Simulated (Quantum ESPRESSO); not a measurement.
# Angle-resolved view of monolayer T-MgBr2, strain -1 %, part 3 of 3

Aim: the bands that angle-resolved photoemission would see on monolayer T-MgBr2, strain -1 %, and the vacuum level.

Quantum ESPRESSO 7.5; DFT, PBEsol, plane waves, ultrasoft GBRV pseudopotentials, scalar-relativistic.

So far, gap on the k-mesh (eV): step 2 (relaxation) 4.87.

## Step 5: Bands by layer

The bands are solved at chosen points on the fixed potential, and their plane-wave coefficients give each state's share by layer.

bands.in reads:

```
&control
  calculation = 'bands'
  prefix = 'pes'
  outdir = './tmp'
  pseudo_dir = './pp'
  verbosity = 'high'
/
&system
  ibrav = 0
  nat = 3
  ntyp = 2
  ecutwfc = 40.0
  ecutrho = 200.0
  occupations = 'smearing'
  nbnd = 20
  smearing = 'fd'
  degauss = 0.00147
/
&electrons
  conv_thr = 1.8e-08
  mixing_beta = 0.3
  electron_maxstep = 120
  mixing_mode = 'local-TF'
  diago_full_acc = .true.
/
ATOMIC_SPECIES
Br 79.9040 br_pbesol_v1.4.uspp.F.UPF
Mg 24.3050 mg_pbesol_v1.4.uspp.F.UPF
CELL_PARAMETERS angstrom
 3.771900000 0.000000000 0.000000000
 -1.885950000 3.266559700 0.000000000
 0.000000000 0.000000000 18.129999440
ATOMIC_POSITIONS crystal
Br 0.333333330 0.666666670 0.583499530
Mg 0.000000000 0.000000000 0.500000000
Br 0.666666670 0.333333330 0.416500470
K_POINTS crystal
48
 0.33333333 0.33333333 0.00000000 1
 0.31666667 0.31666667 0.00000000 1
 0.30000000 0.30000000 0.00000000 1
 0.28333333 0.28333333 0.00000000 1
 0.26666667 0.26666667 0.00000000 1
 0.25000000 0.25000000 0.00000000 1
 ! [... 40 more points ...]
 0.36666667 0.26666667 0.00000000 1
 0.35000000 0.30000000 0.00000000 1
```

The run is started by

```sh
$ OMP_NUM_THREADS=1 mpirun -n 4 pw.x -nk 4 -in bands.in > bands.out
```

What it wrote:

```text
[banner, memory and clock lines left out]
Program PWSCF v.7.5 starts

          URL

     Atomic positions and unit cell read from directory:
     ./tmp/pes.save/

     Message from routine setup:
     using ibrav=0 with symmetry is DISCOURAGED, use correct ibrav instead

     G-vector sticks info

     bravais-lattice index     =            0
     lattice parameter (alat)  =       7.1279  a.u.
     unit-cell volume          =    1507.4578 (a.u.)^3
     number of atoms/cell      =            3
     number of atomic types    =            2
     number of electrons       =        24.00
     number of Kohn-Sham states=           20
     kinetic-energy cutoff     =      40.0000  Ry
     charge density cutoff     =     200.0000  Ry
     Exchange-correlation= SLA  PW   PSX  PSC
                           (   1   4  10   8   0   0   0)

     celldm(1)=   7.127858  celldm(2)=   0.000000  celldm(3)=   0.000000
     celldm(4)=   0.000000  celldm(5)=   0.000000  celldm(6)=   0.000000

     crystal axes: (cart. coord. in units of alat)
               a(1) = (   1.000000   0.000000   0.000000 )
               a(2) = (  -0.500000   0.866025   0.000000 )
               a(3) = (   0.000000   0.000000   4.806596 )

     reciprocal axes: (cart. coord. in units 2 pi/alat)
               b(1) = (  1.000000  0.577351 -0.000000 )
               b(2) = (  0.000000  1.154701  0.000000 )
               b(3) = (  0.000000 -0.000000  0.208047 )

     PseudoPot. # 1 for Br read from file:
     ./pp/br_pbesol_v1.4.uspp.F.UPF
     Pseudo is Ultrasoft + core correction, Zval =  7.0
     Generated by new atomic code, or converted to UPF format
     Using radial grid of  879 points,  6 beta functions with:
                l(1) =   0
                l(2) =   0
                l(3) =   1
                l(4) =   1
                l(5) =   2
                l(6) =   2
     Q(r) pseudized with  8 coefficients,  rinner =    1.200   1.200   1.200
                                                       1.200   1.200

     PseudoPot. # 2 for Mg read from file:
     ./pp/mg_pbesol_v1.4.uspp.F.UPF
     Pseudo is Ultrasoft, Zval = 10.0
     Generated by new atomic code, or converted to UPF format
     Using radial grid of  821 points,  7 beta functions with:
                l(1) =   0
                l(2) =   0
                l(3) =   0
                l(4) =   1
                l(5) =   1
                l(6) =   2
                l(7) =   2
     Q(r) pseudized with  8 coefficients,  rinner =    1.200   1.200   1.200
                                                       1.200   1.200

     atomic species   valence    mass     pseudopotential
     Br                7.00    79.90400     Br( 1.00)
     Mg               10.00    24.30500     Mg( 1.00)

     12 Sym. Ops., with inversion, found

                                    s                        frac. trans.

      isym =  1     identity

 cryst.   s( 1) = (     1          0          0      )
                  (     0          1          0      )
                  (     0          0          1      )

 cart.    s( 1) = (  1.0000000 -0.0000000  0.0000000 )
                  (  0.0000000  1.0000000  0.0000000 )
                  (  0.0000000  0.0000000  1.0000000 )

      isym =  2     180 deg rotation - cart. axis [1,0,0]

 cryst.   s( 2) = (     1          0          0      )
                  (    -1         -1          0      )
                  (     0          0         -1      )

 cart.    s( 2) = (  1.0000000 -0.0000000  0.0000000 )
                  (  0.0000000 -1.0000000  0.0000000 )
                  (  0.0000000  0.0000000 -1.0000000 )

      isym =  3     120 deg rotation - cryst. axis [0,0,1]

 cryst.   s( 3) = (     0          1          0      )
                  (    -1         -1          0      )
                  (     0          0          1      )

 cart.    s( 3) = ( -0.5000000 -0.8660258  0.0000000 )
                  (  0.8660250 -0.5000000  0.0000000 )
                  (  0.0000000  0.0000000  1.0000000 )

      isym =  4     120 deg rotation - cryst. axis [0,0,-1]

 cryst.   s( 4) = (    -1         -1          0      )
                  (     1          0          0      )
                  (     0          0          1      )

 cart.    s( 4) = ( -0.5000000  0.8660258  0.0000000 )
                  ( -0.8660250 -0.5000000  0.0000000 )
                  (  0.0000000  0.0000000  1.0000000 )

      isym =  5     180 deg rotation - cryst. axis [0,1,0]

 cryst.   s( 5) = (    -1         -1          0      )
[...]
cart.    s( 5) = ( -0.5000000 -0.8660258  0.0000000 )
[...]
isym =  6     180 deg rotation - cryst. axis [1,1,0]

 cryst.   s( 6) = (     0          1          0      )
[...]
cart.    s( 6) = ( -0.5000000  0.8660258  0.0000000 )
[...]
isym =  7     inversion

 cryst.   s( 7) = (    -1          0          0      )
[...]
cart.    s( 7) = ( -1.0000000  0.0000000  0.0000000 )
[...]
isym =  8     inv. 180 deg rotation - cart. axis [1,0,0]

 cryst.   s( 8) = (    -1          0          0      )
[...]
cart.    s( 8) = ( -1.0000000  0.0000000  0.0000000 )
[...]
isym =  9     inv. 120 deg rotation - cryst. axis [0,0,1]

 cryst.   s( 9) = (     0         -1          0      )
[...]
cart.    s( 9) = (  0.5000000  0.8660258  0.0000000 )
[...]
isym = 10     inv. 120 deg rotation - cryst. axis [0,0,-1]

 cryst.   s(10) = (     1          1          0      )
[...]
cart.    s(10) = (  0.5000000 -0.8660258  0.0000000 )
[...]
isym = 11     inv. 180 deg rotation - cryst. axis [0,1,0]

 cryst.   s(11) = (     1          1          0      )
                  (     0         -1          0      )
                  (     0          0          1      )

 cart.    s(11) = (  0.5000000  0.8660258  0.0000000 )
                  (  0.8660250 -0.5000000  0.0000000 )
                  (  0.0000000  0.0000000  1.0000000 )

      isym = 12     inv. 180 deg rotation - cryst. axis [1,1,0]

 cryst.   s(12) = (     0         -1          0      )
                  (    -1          0          0      )
                  (     0          0          1      )

 cart.    s(12) = (  0.5000000 -0.8660258  0.0000000 )
                  ( -0.8660250 -0.5000000  0.0000000 )
                  (  0.0000000  0.0000000  1.0000000 )

   Cartesian axes

     site n.     atom                  positions (alat units)
         1        Br     tau(   1) = (  -0.0000000   0.5773500   2.8046465  )
[...]
k(    9) = (   0.2000000   0.3464103   0.0000000), wk =   0.0416667
        k(   10) = (   0.1833333   0.3175428   0.0000000), wk =   0.0416667
        k(   11) = (   0.1666667   0.2886753   0.0000000), wk =   0.0416667
        k(   12) = (   0.1500000   0.2598077   0.0000000), wk =   0.0416667
        k(   13) = (   0.1333333   0.2309402   0.0000000), wk =   0.0416667
        k(   14) = (   0.1166667   0.2020727   0.0000000), wk =   0.0416667
        k(   15) = (   0.1000000   0.1732052   0.0000000), wk =   0.0416667
        k(   16) = (   0.0833333   0.1443376   0.0000000), wk =   0.0416667
[...]
cryst. coord.
[...]
k(   41) = (   0.4666667   0.0666667   0.0000000), wk =   0.0416667
        k(   42) = (   0.4500000   0.1000000   0.0000000), wk =   0.0416667
        k(   43) = (   0.4333333   0.1333333   0.0000000), wk =   0.0416667
        k(   44) = (   0.4166667   0.1666667   0.0000000), wk =   0.0416667
        k(   45) = (   0.4000000   0.2000000   0.0000000), wk =   0.0416667
        k(   46) = (   0.3833333   0.2333333   0.0000000), wk =   0.0416667
        k(   47) = (   0.3666667   0.2666667   0.0000000), wk =   0.0416667
        k(   48) = (   0.3500000   0.3000000   0.0000000), wk =   0.0416667

     Dense  grid:    71873 G-vectors     FFT dimensions: (  36,  36, 160)

     Smooth grid:    51599 G-vectors     FFT dimensions: (  30,  30, 144)

     Dynamical RAM for                 wfc:       1.97 MB

     Dynamical RAM for     wfc (w. buffer):       1.97 MB

     Dynamical RAM for           str. fact:       2.19 MB

     Dynamical RAM for           local pot:       0.00 MB

     Dynamical RAM for          nlocal pot:       5.40 MB

     Dynamical RAM for                qrad:       3.03 MB

     Dynamical RAM for          rho,v,vnew:       8.04 MB

     Dynamical RAM for           G-vectors:       4.51 MB

     Dynamical RAM for          h,s,v(r/c):       0.07 MB

     Dynamical RAM for          <psi|beta>:       0.02 MB

     Dynamical RAM for                 psi:       3.93 MB

     Dynamical RAM for                hpsi:       3.93 MB

     Dynamical RAM for                spsi:       3.93 MB

     Dynamical RAM for      wfcinit/wfcrot:       3.94 MB

     Dynamical RAM for           addusdens:      57.58 MB

     The potential is recalculated from file :
     ./tmp/pes.save/charge-density

     negative rho (up, down):  7.691E-05 0.000E+00
     Starting wfcs are   13 randomized atomic wfcs +    7 random wfcs

     Band Structure Calculation
     Davidson diagonalization with overlap

     Computing kpt #:     1  of    12 on this pool

     Computing kpt #:     2  of    12 on this pool

     Computing kpt #:     3  of    12 on this pool

     Computing kpt #:     4  of    12 on this pool

     Computing kpt #:     5  of    12 on this pool

     Computing kpt #:     6  of    12 on this pool

     Computing kpt #:     7  of    12 on this pool

     Computing kpt #:     8  of    12 on this pool

     Computing kpt #:     9  of    12 on this pool

     Computing kpt #:    10  of    12 on this pool

     Computing kpt #:    11  of    12 on this pool
     c_bands:  1 eigenvalues not converged

     Computing kpt #:    12  of    12 on this pool
     c_bands:  1 eigenvalues not converged

     ethr =  7.50E-11,  avg # of iterations = 95.9

     End of band structure calculation

          k = 0.3333 0.5774 0.0000 (  6477 PWs)   bands (ev):

   -77.5920 -44.5525 -44.5525 -44.5481 -16.7957 -16.7957  -6.8487  -6.3331
    -6.3331  -5.7165  -4.5716  -4.5716   2.6044   4.1850   4.1850   5.8380
     6.2568   6.2568   6.3787   6.6568

          k = 0.3167 0.5485 0.0000 (  6485 PWs)   bands (ev):

   -77.5920 -44.5527 -44.5523 -44.5481 -16.8133 -16.7825  -6.8698  -6.3482
    -6.2980  -5.6832  -4.6216  -4.5234   2.6011   4.1342   4.2263   5.7637
     6.1508   6.2486   6.3978   6.6784

          k = 0.3000 0.5196 0.0000 (  6481 PWs)   bands (ev):

   -77.5920 -44.5528 -44.5521 -44.5481 -16.8371 -16.7729  -6.9105  -6.3834
    -6.2099  -5.5972  -4.6765  -4.4737   2.5982   4.0557   4.2748   5.6332
     5.9813   6.1387   6.4017   6.6575

          k = 0.2833 0.4907 0.0000 (  6461 PWs)   bands (ev):

   -77.5920 -44.5529 -44.5519 -44.5481 -16.8675 -16.7676  -6.9444  -6.4156
    -6.0980  -5.4795  -4.7325  -4.4252   2.6031   3.9649   4.3111   5.4906
     5.8086   5.9779   6.3264   6.5738

          k = 0.2667 0.4619 0.0000 (  6455 PWs)   bands (ev):

   -77.5920 -44.5530 -44.5517 -44.5482 -16.9044 -16.7670  -6.9592  -6.4303
    -5.9796  -5.3441  -4.7838  -4.3797   2.6196   3.8739   4.3168   5.3290
     5.6463   5.8431   6.1576   6.4235

          k = 0.2500 0.4330 0.0000 (  6437 PWs)   bands (ev):

   -77.5920 -44.5530 -44.5515 -44.5482 -16.9474 -16.7716  -6.9513  -6.4202
    -5.8656  -5.1991  -4.8226  -4.3388   2.6477   3.7913   4.2777   5.1535
     5.4960   5.7465   5.9400   6.2196

          k = 0.2333 0.4041 0.0000 (  6439 PWs)   bands (ev):

   -77.5920 -44.5529 -44.5513 -44.5482 -16.9959 -16.7811  -6.9221  -6.3816
    -5.7647  -5.0497  -4.8398  -4.3034   2.6852   3.7221   4.1837   4.9996
     5.3497   5.6269   5.7086   6.0116

          k = 0.2167 0.3753 0.0000 (  6437 PWs)   bands (ev):

   -77.5920 -44.5527 -44.5511 -44.5483 -17.0490 -16.7955  -6.8762  -6.3132
    -5.6815  -4.9000  -4.8271  -4.2743   2.7277   3.6682   4.0351   4.8913
     5.1880   5.4582   5.4864   5.8399

          k = 0.2000 0.3464 0.0000 (  6411 PWs)   bands (ev):

[...]
4.9909   5.2911   5.3000   5.7286

          k = 0.1833 0.3175 0.0000 (  6411 PWs)   bands (ev):

[...]
4.7605   5.1295   5.2220   5.6808

          k = 0.1667 0.2887 0.0000 (  6419 PWs)   bands (ev):

[...]
4.5358   5.0057   5.2285   5.6830

          k = 0.1500 0.2598 0.0000 (  6425 PWs)   bands (ev):

[...]
4.3684   4.9282   5.2528   5.7185

          k = 0.1333 0.2309 0.0000 (  6419 PWs)   bands (ev):

[...]
4.2231   4.9044   5.2207   5.7551

          k = 0.1167 0.2021 0.0000 (  6423 PWs)   bands (ev):

[...]
4.1294   4.9338   5.1330   5.8208

          k = 0.1000 0.1732 0.0000 (  6431 PWs)   bands (ev):

[...]
4.1129   5.0055   5.0391   5.8511

          k = 0.0833 0.1443 0.0000 (  6433 PWs)   bands (ev):

[...]
4.1593   4.9747   5.0993   5.7193

[...]
k = 0.4667 0.3464 0.0000 (  6440 PWs)   bands (ev):

[...]
5.5398   6.3238   6.3959   6.8065

          k = 0.4500 0.3753 0.0000 (  6440 PWs)   bands (ev):

[...]
5.3108   6.3839   6.4412   6.9151

          k = 0.4333 0.4041 0.0000 (  6462 PWs)   bands (ev):

[...]
5.0912   6.4352   6.4976   6.9270

          k = 0.4167 0.4330 0.0000 (  6452 PWs)   bands (ev):

[...]
5.1266   6.4732   6.5514   6.8961

          k = 0.4000 0.4619 0.0000 (  6467 PWs)   bands (ev):

   -77.5920 -44.5532 -44.5516 -44.5481 -16.8660 -16.7735  -7.0967  -6.5552
    -5.8262  -5.3548  -4.6659  -4.4552   2.4038   3.8773   4.1254   4.8762
     5.3450   6.4844   6.5716   6.8728

          k = 0.3833 0.4907 0.0000 (  6463 PWs)   bands (ev):

   -77.5920 -44.5531 -44.5518 -44.5481 -16.8477 -16.7736  -7.0174  -6.4830
    -6.0114  -5.4741  -4.6705  -4.4704   2.5038   4.0413   4.1938   5.0603
     5.6103   6.4524   6.5338   6.8636

          k = 0.3667 0.5196 0.0000 (  6471 PWs)   bands (ev):

   -77.5920 -44.5529 -44.5521 -44.5481 -16.8292 -16.7766  -6.9384  -6.4124
    -6.1718  -5.5923  -4.6505  -4.4950   2.5667   4.1470   4.1779   5.3921
     5.8950   6.3749   6.4670   6.8153

          k = 0.3500 0.5485 0.0000 (  6479 PWs)   bands (ev):

   -77.5920 -44.5527 -44.5523 -44.5481 -16.8116 -16.7837  -6.8742  -6.3565
    -6.2880  -5.6822  -4.6154  -4.5290   2.5970   4.1670   4.1931   5.7083
     6.1460   6.2832   6.4093   6.7144

     XML data file, pseudopotentials, collected wavefunctions

                                        0.00s GPU  (    1253 calls)
```

The job ended after 54 s (4 MPI ranks of Arm Neoverse V1, shared host; 3.6 min of CPU time).

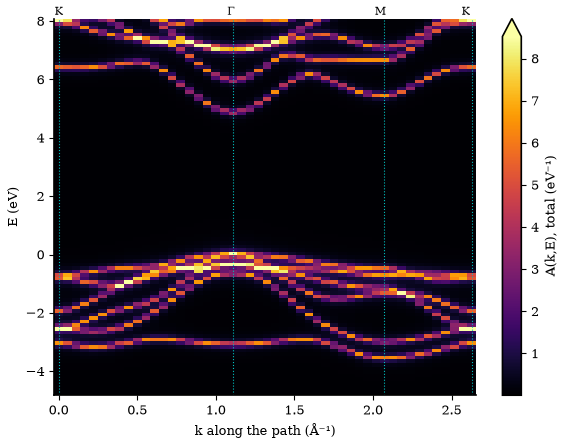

A(k,E), total over k along the path and E. Zero: valence-band maximum.

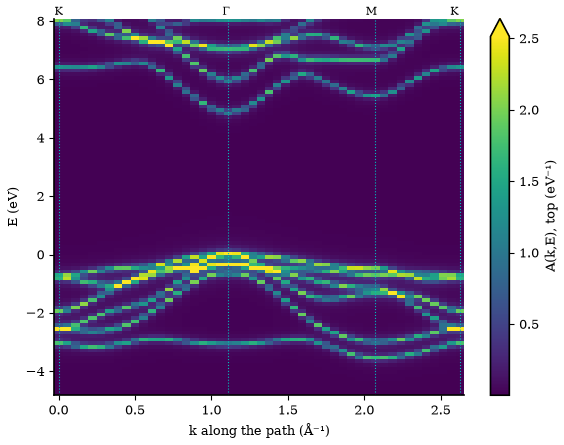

A(k,E), top over k along the path and E. Zero: valence-band maximum.

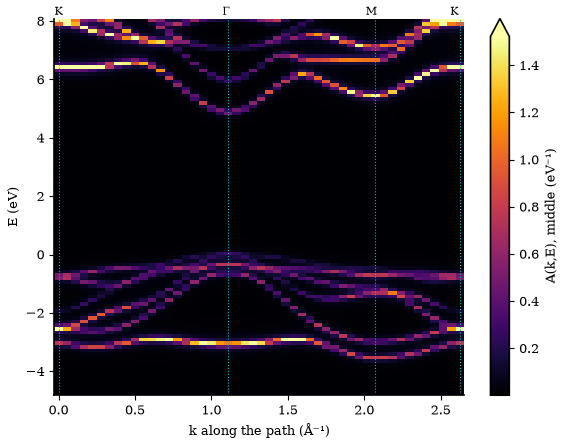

A(k,E), middle over k along the path and E. Zero: valence-band maximum.

Peaks of A(k,E) at the labelled points: for each region the eleven nearest the zero at most, each over 6 % of that point's highest, and the highest may be left out; weight and spread sum the levels within three half widths or 0.3 eV, so near peaks share levels. Peaks of the spectral function, the first 40 of 69 rows:

| point | weight on | E (eV) | A (1/eV) | weight near the peak | rms spread of levels (eV) |
| --- | --- | --- | --- | --- | --- |
| K | total | -3.04 | 6.474 | 1 | 0 |
| K | total | -2.52 | 12.53 | 2 | 0 |
| K | total | -1.92 | 6.301 | 1 | 0 |
| K | total | -0.76 | 12.55 | 2 | 0 |
| K | total | 6.4 | 6.155 | 1 | 0 |
| K | total | 8 | 12.27 | 2 | 0 |
| K | top | -3.04 | 1.79 | 0.276 | 0 |
| K | top | -2.52 | 3.56 | 0.568 | 0 |
| K | top | -1.92 | 2.219 | 0.354 | 0 |
| K | top | -0.76 | 3.85 | 0.614 | 0 |
| K | top | 6.4 | 1.402 | 0.228 | 0 |
| K | top | 8 | 2.922 | 0.476 | 0 |
| K | middle | -3.04 | 0.753 | 0.116 | 0 |
| K | middle | -2.52 | 1.724 | 0.276 | 0 |
| K | middle | -0.76 | 1.242 | 0.198 | 0 |
| K | middle | 6.4 | 2.065 | 0.336 | 0 |
| K | middle | 8 | 3.803 | 0.62 | 0 |
| Γ | total | -3.08 | 6.356 | 1 | 0 |
| Γ | total | -0.64 | 6.678 | 1 | 0 |
| Γ | total | -0.32 | 12.99 | 2 | 0 |
| Γ | total | 0 | 13.04 | 2 | 0 |
| Γ | total | 4.88 | 6.261 | 1 | 0 |
| Γ | total | 5.98 | 6.408 | 1 | 0 |
| Γ | total | 7 | 7.918 | 2 | 0.046 |
| Γ | total | 7.08 | 7.922 | 2 | 0.046 |
| Γ | total | 8.04 | 6.405 | 1 | 0 |
| Γ | top | -3.08 | 1.587 | 0.25 | 0 |
| Γ | top | -0.64 | 1.94 | 0.288 | 0 |
| Γ | top | -0.32 | 4.283 | 0.659 | 0 |
| Γ | top | 0 | 4.562 | 0.701 | 0 |
| Γ | top | 4.88 | 1.725 | 0.275 | 0 |
| Γ | top | 5.98 | 1.895 | 0.296 | 0 |
| Γ | top | 7.08 | 2.333 | 0.494 | 0.043 |
| Γ | top | 8.04 | 1.411 | 0.22 | 0 |
| Γ | middle | -3.08 | 1.69 | 0.266 | 0 |
| Γ | middle | -0.64 | 0.578 | 0.089 | 0 |
| Γ | middle | -0.32 | 0.762 | 0.118 | 0 |
| Γ | middle | 0 | 0.441 | 0.066 | 0 |
| Γ | middle | 4.88 | 0.821 | 0.131 | 0 |
| Γ | middle | 5.98 | 0.508 | 0.079 | 0 |

States with weight above 0.08 nearest the zero at K of the zone, within the window kept, -3.5 to 8.1 eV (levels that the program groups as degenerate share a row):

| E (eV) | weight, total | weight, top | weight, middle |
| --- | --- | --- | --- |
| -3.04 | 1.00 | 0.28 | 0.12 |
| -2.53 | 2.00 | 0.57 | 0.28 |
| -1.91 | 1.00 | 0.35 | 0.02 |
| -0.77 | 2.00 | 0.61 | 0.20 |
| 6.41 | 1.00 | 0.23 | 0.34 |
| 7.99 | 2.00 | 0.48 | 0.62 |

States with weight above 0.08 nearest the zero at Γ of the zone, within the window kept, -3.5 to 8.1 eV (levels that the program groups as degenerate share a row):

| E (eV) | weight, total | weight, top | weight, middle |
| --- | --- | --- | --- |
| -3.08 | 1.00 | 0.25 | 0.27 |
| -0.65 | 1.00 | 0.29 | 0.09 |
| -0.33 | 2.00 | 0.66 | 0.12 |
| 0.00 | 2.00 | 0.70 | 0.07 |
| 4.87 | 1.00 | 0.28 | 0.13 |
| 5.98 | 1.00 | 0.30 | 0.08 |
| 7.00 | 1.00 | 0.16 | 0.01 |
| 7.09 | 1.00 | 0.33 | 0.03 |
| 8.04 | 1.00 | 0.22 | 0.02 |

States with weight above 0.08 nearest the zero at M of the zone, within the window kept, -3.5 to 8.1 eV (levels that the program groups as degenerate share a row):

| E (eV) | weight, total | weight, top | weight, middle |
| --- | --- | --- | --- |
| -3.54 | 1.00 | 0.28 | 0.13 |
| -2.98 | 1.00 | 0.30 | 0.11 |
| -1.35 | 1.00 | 0.30 | 0.14 |
| -1.14 | 1.00 | 0.31 | 0.08 |
| -0.72 | 1.00 | 0.29 | 0.12 |
| -0.48 | 1.00 | 0.36 | 0.02 |
| 5.45 | 1.00 | 0.22 | 0.24 |
| 6.68 | 1.00 | 0.27 | 0.16 |
| 7.11 | 1.00 | 0.26 | 0.23 |

## Step 6: What came out

```
ionisation potential          : 7.27 eV
electron affinity (Kohn–Sham) : 2.40 eV
```

**Reading.** The valence top of monolayer T-MgBr2, strain -1 % lies 7.27 eV below the vacuum and the lowest empty level 2.40 eV. The gap on the path is direct at Γ. The strain counts from the parent's lattice, not from this functional's own. The affinity uses the Kohn–Sham gap, which is too small, so the true affinity is lower and the true ionisation potential usually higher.

[Logs are printed without paths, hosts, clocks, repeated set-up lines and the standing remarks that a program may print on its own settings, such as how far it seeks lower states.]

[Hosts, paths, dates, database ids (printed as entryN), source tags and the programs' standing remarks are cut or masked in the printed files.]

[Maps of the electrostatic potential energy from the unnamed code leave out the sawtooth potential of an applied field or a dipole correction, so their vacuum need not be flat; work functions include it.]
